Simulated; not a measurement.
# AlGaN2: a two-dimensional strain map, part 3 of 3

The task, for AlGaN2: strain the cell in the xy plane and along z independently.

DFT LDA, scalar-relativistic, plane waves, PAW. The steps go on from the part before.

### Step 22. At p = 0.030, q = -0.015

input.yaml

```yaml
crystal:
  lattice:
    - [3.2351033602, 0.0, 0.0]
    - [0.0, 3.2351033602, 0.0]
    - [0.0, 0.0, 4.3574803709]
  atoms:
    - { symbol: Al, position: [0.5, 0.5, 0.5] }
    - { symbol: Ga, position: [0.0, 0.0, 0.0] }
    - { symbol: "N", position: [0.5, 0.0, 0.73826481] }
    - { symbol: "N", position: [0.0, 0.5, 0.26173519] }
basis:
  ecutwfc: 420
kpoints:
  mp_grid: { grid: [8, 8, 6] }
hamiltonian:
  xc: lda
scf:
  occupations: { method: gaussian, width: 0.05 }
output:
  forces: true
  stress: true
  eigenvalues: true
```

Run with:

```console
$ dft run input.yaml --threads 1 --pin off --max-ram 2560MiB --backend cpu --events-out ev --progress --plain --runs-dir out
```

The log of the run, cut to the lines that bear on the results:

```text
[...]
SCF converged after 6 iterations
Free energy (F): -4971.741103 eV
[...]
E sigma→0 (E₀):  -4971.741103 eV
Fermi energy:    8.762835 eV
[...]
--- Forces (eV/Å), atoms counted from 1 ---
  atom   1  Al    -0.00000000     0.00000000     0.00000000
  atom   2  Ga    -0.00000000     0.00000000     0.00000000
  atom   3  N      0.00000000     0.00000000     0.10625407
  atom   4  N      0.00000000     0.00000000    -0.10625407
[...]
--- Stress (GPa, compression-positive) ---
      -14.411274       0.000000      -0.000000
        0.000000     -14.411274       0.000000
        0.000000       0.000000      -8.951378
  P = ⅓ Tr σ = -12.5913 GPa (-125.913 kbar)
--- Band table (eV; the first three rows and the last of 60) ---
  k-point 0: bands = ["-7.5149", "-6.4172", "-5.6212", "-5.6212", "-5.5781", "-5.4357", "-3.9067", "2.3934", "5.0713", "5.0713", "7.4277", "7.4722", "7.4722", "10.0528", "10.8698", "14.2487", "18.3063"]
[...]
```

Wall time 9.1 s (1 thread of Intel Xeon at 2.50GHz (Skylake/Cascade Lake), shared host); peak memory 0.36 GiB.

### Step 23. Point p = 0.030, q = 0.015

Edit input.yaml of step 22 so:

```diff
@@ -4,3 +4,3 @@
     - [0.0, 3.2351033602, 0.0]
-    - [0.0, 0.0, 4.3574803709]
+    - [0.0, 0.0, 4.4901955091]
   atoms:
```

Run with:

```console
$ dft run input.yaml --threads 1 --pin off --max-ram 2560MiB --backend cpu --events-out ev --progress --plain --runs-dir out
```

The log of the run, cut to the lines that bear on the results:

```text
Warning: RAYON_NUM_THREADS=1 ignored (pool sized by the plan → 1); use --threads N
[...]
[... 5 set-up lines as earlier in the session ...]
[...]
Crystal: 4 atoms, lattice volume = 46.994 Å³
[...]
  atom   4  N      0.00000000     0.00000000    -0.14784290
[...]
--- Stress (GPa, compression-positive) ---
      -17.361868       0.000000      -0.000000
        0.000000     -17.361868       0.000000
       -0.000000       0.000000     -15.422480
  P = ⅓ Tr σ = -16.7154 GPa (-167.154 kbar)
--- Band table (eV; the first three rows and the last of 60) ---
  k-point 0: bands = ["-7.6800", "-6.7271", "-5.9925", "-5.9925", "-5.9521", "-5.8323", "-4.3587", "1.9110", "4.9165", "4.9165", "6.9965", "7.1371", "7.1371", "9.4744", "10.5567", "14.0239", "17.6779"]
[...]
```

It took 9.1 s on 1 thread of Intel Xeon at 2.50GHz (Skylake/Cascade Lake), shared host; peak memory 0.36 GiB.

### Step 24. Point p = -0.015, q = -0.015

Edit input.yaml of step 23 so:

```diff
@@ -2,5 +2,5 @@
   lattice:
-    - [3.2351033602, 0.0, 0.0]
-    - [0.0, 3.2351033602, 0.0]
-    - [0.0, 0.0, 4.4901955091]
+    - [3.093763893, 0.0, 0.0]
+    - [0.0, 3.093763893, 0.0]
+    - [0.0, 0.0, 4.3574803709]
   atoms:
```

Run with:

```console
$ dft run input.yaml --threads 1 --pin off --max-ram 2560MiB --backend cpu --events-out ev --progress --plain --runs-dir out
```

The log of the run, cut to the lines that bear on the results:

```text
[...]
SCF converged after 6 iterations
Free energy (F): -4971.879187 eV
[...]
E sigma→0 (E₀):  -4971.879187 eV
Fermi energy:    10.279835 eV
[...]
--- Forces (eV/Å), atoms counted from 1 ---
  atom   1  Al    -0.00000000     0.00000000     0.00000000
  atom   2  Ga    -0.00000000     0.00000000     0.00000000
  atom   3  N      0.00000000     0.00000000     0.20221212
  atom   4  N      0.00000000     0.00000000    -0.20221212
[...]
--- Stress (GPa, compression-positive) ---
        4.395097       0.000000      -0.000000
        0.000000       4.395097       0.000000
       -0.000000       0.000000       4.059138
  P = ⅓ Tr σ = 4.2831 GPa (42.831 kbar)
--- Band table (eV; the first three rows and the last of 60) ---
  k-point 0: bands = ["-7.0137", "-5.5138", "-4.4565", "-4.4565", "-4.4113", "-4.2275", "-2.9426", "2.9324", "6.2330", "6.2330", "8.4116", "8.6820", "8.6820", "11.8771", "12.2430", "16.3905", "20.1190"]
[...]
```

Run time: 8.4 s. Hardware: 1 thread of Intel Xeon at 2.50GHz (Skylake/Cascade Lake), shared host; peak memory 0.36 GiB.

### Step 25. p = -0.015, q = 0.015

Edit input.yaml of step 24 so:

```diff
@@ -4,3 +4,3 @@
     - [0.0, 3.093763893, 0.0]
-    - [0.0, 0.0, 4.3574803709]
+    - [0.0, 0.0, 4.4901955091]
   atoms:
```

Run with:

```console
$ dft run input.yaml --threads 1 --pin off --max-ram 2560MiB --backend cpu --events-out ev --progress --plain --runs-dir out
```

The log of the run, cut to the lines that bear on the results:

```text
[...]
SCF converged after 6 iterations
Free energy (F): -4971.874864 eV
[...]
E sigma→0 (E₀):  -4971.874864 eV
Fermi energy:    9.787831 eV
[...]
--- Forces (eV/Å), atoms counted from 1 ---
  atom   1  Al    -0.00000000     0.00000000     0.00000000
  atom   2  Ga    -0.00000000     0.00000000     0.00000000
  atom   3  N      0.00000000     0.00000000     0.25715045
  atom   4  N      0.00000000     0.00000000    -0.25715045
[...]
--- Stress (GPa, compression-positive) ---
       -0.531471       0.000000      -0.000000
        0.000000      -0.531471       0.000000
       -0.000000       0.000000      -5.085355
  P = ⅓ Tr σ = -2.0494 GPa (-20.494 kbar)
--- Band table (eV; the first three rows and the last of 60) ---
  k-point 0: bands = ["-7.1864", "-5.8326", "-4.8471", "-4.8471", "-4.8063", "-4.6504", "-3.4335", "2.4252", "6.0685", "6.0685", "7.9463", "8.3260", "8.3260", "11.2490", "11.9270", "16.1471", "19.4652"]
[...]
```

It took 10 s on 1 thread of Intel Xeon at 2.50GHz (Skylake/Cascade Lake), shared host; peak memory 0.36 GiB.

### Step 26. Point p = 0.015, q = -0.015

Edit input.yaml of step 25 so:

```diff
@@ -2,5 +2,5 @@
   lattice:
-    - [3.093763893, 0.0, 0.0]
-    - [0.0, 3.093763893, 0.0]
-    - [0.0, 0.0, 4.4901955091]
+    - [3.1879902044, 0.0, 0.0]
+    - [0.0, 3.1879902044, 0.0]
+    - [0.0, 0.0, 4.3574803709]
   atoms:
```

Run with:

```console
$ dft run input.yaml --threads 1 --pin off --max-ram 2560MiB --backend cpu --events-out ev --progress --plain --runs-dir out
```

The log of the run, cut to the lines that bear on the results:

```text
[...]
SCF converged after 6 iterations
Free energy (F): -4971.837713 eV
[...]
E sigma→0 (E₀):  -4971.837713 eV
Fermi energy:    9.248037 eV
[...]
--- Forces (eV/Å), atoms counted from 1 ---
  atom   1  Al    -0.00000000     0.00000000     0.00000000
  atom   2  Ga    -0.00000000     0.00000000     0.00000000
  atom   3  N      0.00000000     0.00000000     0.13751110
  atom   4  N      0.00000000     0.00000000    -0.13751110
[...]
--- Stress (GPa, compression-positive) ---
       -8.925478       0.000000      -0.000000
        0.000000      -8.925478       0.000000
       -0.000000       0.000000      -5.302065
  P = ⅓ Tr σ = -7.7177 GPa (-77.177 kbar)
--- Band table (eV; the first three rows and the last of 60) ---
  k-point 0: bands = ["-7.3557", "-6.1223", "-5.2445", "-5.2445", "-5.1997", "-5.0459", "-3.5963", "2.5649", "5.4378", "5.4378", "7.7424", "7.8562", "7.8562", "10.6392", "11.3012", "14.9380", "18.8837"]
[...]
```

It took 8.7 s on 1 thread of Intel Xeon at 2.50GHz (Skylake/Cascade Lake), shared host; peak memory 0.36 GiB.

### Step 27. Point p = 0.015, q = 0.015

Edit input.yaml of step 26 so:

```diff
@@ -4,3 +4,3 @@
     - [0.0, 3.1879902044, 0.0]
-    - [0.0, 0.0, 4.3574803709]
+    - [0.0, 0.0, 4.4901955091]
   atoms:
```

Run with:

```console
$ dft run input.yaml --threads 1 --pin off --max-ram 2560MiB --backend cpu --events-out ev --progress --plain --runs-dir out
```

The log of the run, cut to the lines that bear on the results:

```text
[...]
SCF converged after 6 iterations
Free energy (F): -4971.762324 eV
[...]
E sigma→0 (E₀):  -4971.762324 eV
Fermi energy:    8.779506 eV
[...]
--- Forces (eV/Å), atoms counted from 1 ---
  atom   1  Al    -0.00000000     0.00000000     0.00000000
  atom   2  Ga    -0.00000000     0.00000000     0.00000000
  atom   3  N      0.00000000     0.00000000     0.18338388
  atom   4  N      0.00000000     0.00000000    -0.18338388
[...]
--- Stress (GPa, compression-positive) ---
      -12.468277       0.000000      -0.000000
        0.000000     -12.468277       0.000000
       -0.000000       0.000000     -12.562483
  P = ⅓ Tr σ = -12.4997 GPa (-124.997 kbar)
--- Band table (eV; the first three rows and the last of 60) ---
  k-point 0: bands = ["-7.5231", "-6.4349", "-5.6222", "-5.6222", "-5.5806", "-5.4511", "-4.0613", "2.0749", "5.2799", "5.2799", "7.2999", "7.5136", "7.5136", "10.0447", "10.9875", "14.7073", "18.2468"]
[...]
```

It took 8.8 s on 1 thread of Intel Xeon at 2.50GHz (Skylake/Cascade Lake), shared host; peak memory 0.36 GiB.

### Step 28. Results of the scan

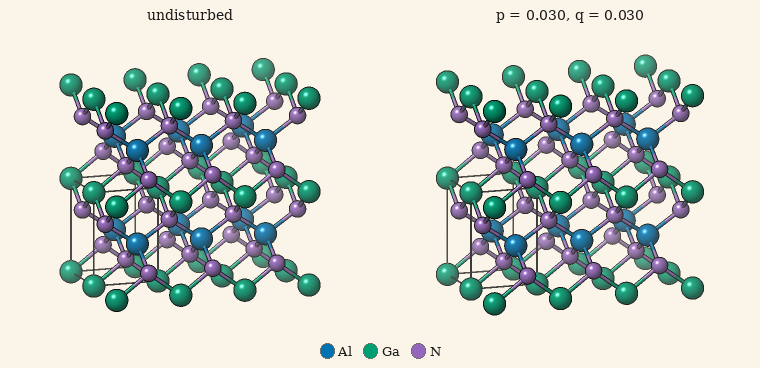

The undisturbed cell and the costliest point of the scan, at one scale, with neighbouring cells.

Energy above the undisturbed cell in meV/atom; points alike by symmetry are filled in, and a dash was not computed:

```csv
p \ q,-0.030,-0.015,0.000,0.015,0.030
-0.030,26.9,14.8,7.7,5.6,8.3
-0.015,4.8,-1.6,-3.3,-0.5,6.7
0.000,-2.0,-3.1,0.0,7.3,18.6
0.015,5.2,8.8,16.3,27.6,42.7
0.030,25.0,32.9,44.4,59.4,77.8
```

Pressure in GPa:

```csv
p \ q,-0.030,-0.015,0.000,0.015,0.030
-0.030,15.6,11.6,7.9,4.4,1.1
-0.015,7.8,4.3,1.0,-2.0,-4.9
0.000,0.9,-2.1,-5.0,-7.6,-10.1
0.015,-5.1,-7.7,-10.2,-12.5,-14.7
0.030,-10.3,-12.6,-14.7,-16.7,-18.6
```

Gap on the mesh in eV:

```csv
p \ q,-0.030,-0.015,0.000,0.015,0.030
-0.030,3.28,3.22,3.16,3.11,2.98
-0.015,3.32,3.20,3.06,2.92,2.79
0.000,3.12,2.99,2.86,2.72,2.59
0.015,2.91,2.78,2.66,2.53,2.40
0.030,2.70,2.58,2.46,2.34,2.22
```

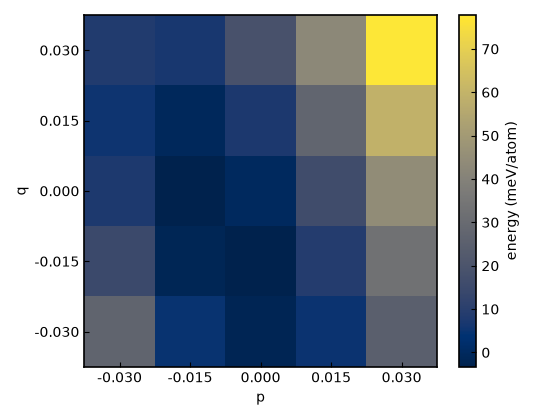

The energy map; blank cells were not computed.

### Step 29. Results

What follows sums up all 3 parts.

```
                         quantity                                     value
                    highest point  77.8 meV/atom at (p, q) = (0.030, 0.030)
lowest point away from the origin          -3.3 meV/atom at (-0.015, 0.000)
```

Of the points run, the lowest is (-0.015, 0.000), 3.3 meV/atom below the undisturbed cell, which was taken as given and not relaxed at this level. At |p| = |q| = 0.030, points where p and q have the same sign cost 52.4 meV/atom on average, those of opposite sign 16.6: stretching in the plane is cheaper with a contraction along z. The gap on the mesh runs from 2.22 to 3.32 eV over the map.
